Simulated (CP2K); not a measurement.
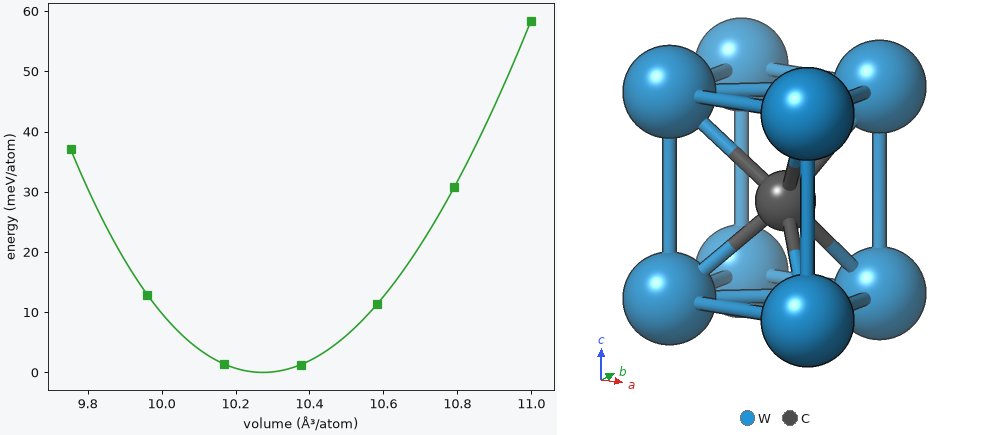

The figure shows the energy against volume for WC, space group P-6m2 (No. 187). The conventional cell is drawn beside the plot.

Cell as given: a = 2.906 Å, b = 2.907 Å, c = 2.837 Å, α = 90.00°, β = 90.00°, γ = 120.00°; 2 atoms.

Computed with CP2K 2026.2: DFT in Gaussian orbitals with a plane-wave density, no spin polarisation; energies at scaled volumes of the given cell, shape and fractions fixed, counted from the fit's minimum, third-order Birch-Murnaghan fit. Level: PBEsol.

```tsv
setting	value
k mesh	10×10×9
occupations	Fermi–Dirac
smearing width	0.05 eV
potentials	GTH PBE with UZH TZVP basis
density cutoff	6123 eV
program settings	ngrids 5, basis sets W TZVP-MOLOPT-PBE-GTH-q14, basis sets C TZVP-MOLOPT-PBE-GTH-q4, cutoff ry 450 Ry, rel cutoff ry 60 Ry
```

Q: Give the fitted equation-of-state parameters.

A: A third-order Birch–Murnaghan fit gives V0 = 10.27 Å³/atom, B0 = 412 GPa and B′ = 4.3.

Limits of the calculation: shape and atomic fractions are frozen while scaling, which makes layered, chain and framework solids too stiff.

Cost: the PBEsol equation of state behind this (2 atoms in its input) took 19 min (wall time) on one thread of Intel Xeon Platinum 8375C (Ice Lake). The host was shared, so the time is rough.
